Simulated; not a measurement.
# Run report: C3H3Li, single-point calculation

The run: single-point calculation of C3H3Li. Method and program: RKS B3LYP-D4/def2-TZVPP.

The geometry comes from this level: PBE0-D4/def2-TZVP.

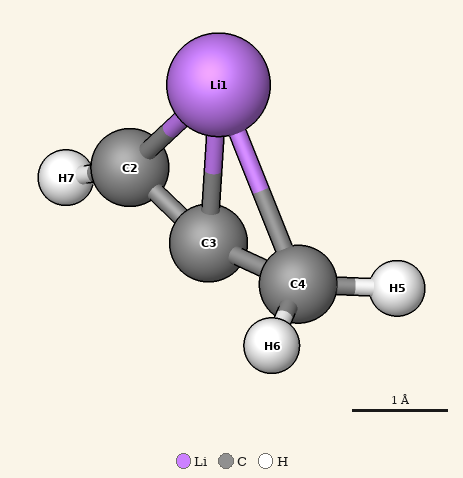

**Figure 1.** The structure as given in the input (ball-and-stick view, seen at a tilt; atoms are numbered from 1 in the order of the input). Sticks mark near contacts. Bond lengths as drawn: C–C 1.27 to 1.35 Å, C–H 1.08 to 1.09 Å and C–Li 1.95 to 2.26 Å.

## Input
```yaml
crystal:
  periodic: [false, false, false]
  atoms:
    - {symbol: Li, position_ang: [-1.793629, -0.378781, 0.039845]}
    - {symbol: C, position_ang: [-0.573299, -1.930131, -0.299587]}
    - {symbol: C, position_ang: [0.084437, -0.857408, -0.147705]}
    - {symbol: C, position_ang: [0.310272, 0.458461, 0.071091]}
    - {symbol: H, position_ang: [0.540622, 1.114819, -0.762964]}
    - {symbol: H, position_ang: [0.640391, 0.796243, 1.049082]}
    - {symbol: H, position_ang: [-0.273232, -2.947189, -0.494071]}
basis:
  gaussian: {orbitals: def2-TZVPP}
hamiltonian: {xc: {name: B3LYP}, dispersion: d4}
```

Run as:
```bash
dft run in.yaml --threads 2 --pin off --events-out ev --progress --plain --max-ram 4352MiB
```

## The program's output
```
Functional definition: B3LYP
  name "B3LYP"
  cite "Stephens, Devlin, Chabalowski & Frisch, J. Phys. Chem. 98, 11623 (1994) doi:10.1021/j100096a001"
  cite "Becke, Phys. Rev. A 38, 3098 (1988) doi:10.1103/PhysRevA.38.3098"
  cite "Lee, Yang & Parr, Phys. Rev. B 37, 785 (1988) doi:10.1103/PhysRevB.37.785"
  cite "Vosko, Wilk & Nusair, Can. J. Phys. 58, 1200 (1980) doi:10.1139/p80-159"
  parameter a0 = 0.2
  parameter ax = 0.72
  parameter ac = 0.81
  exchange = (1 - a0 - ax)*slater_x + ax*b88_x + a0*exact_x
  correlation = (1 - ac)*vwn_rpa_c + ac*lyp_c
862 factors; their error is unknown
mean field evaluation 1: about -3354.1853 eV, gradient 6.3e1 eV
mean field evaluation 2: about -3343.1240 eV, gradient 8.5e1 eV
mean field evaluation 4: about -3364.1043 eV, gradient 1.1e1 eV
mean field evaluation 8: about -3364.3739 eV, gradient 1.2e-1 eV
mean field evaluation 16: about -3364.3743 eV, gradient 2.3e-5 eV
mean field -3364.37429029 eV, -123.6384747132 hartree, gradient 2.3e-5 eV, S^2 0.000000; 0 other end points of the search recorded, 0 dependent functions left out
reference -3364.37453750 eV, -123.6384837980 hartree; 12, 12 occupied and 142, 142 virtual orbitals, 862 factors
Total energy: -3364.53961224 eV, -123.6445501830 hartree
```

## Key numbers

- outcome: converged
- total energy: −3364.5396 eV
- mean-field energy: −3364.3745 eV
- dispersion energy: −0.1651 eV
- SCF solution under orbital rotations: stable
- hardware: 2 threads of Arm Neoverse V2, 23 GiB of memory available, shared host
- wall time: 1.9 s (CPU time 3.6 s)
- peak memory: 0.22 GiB
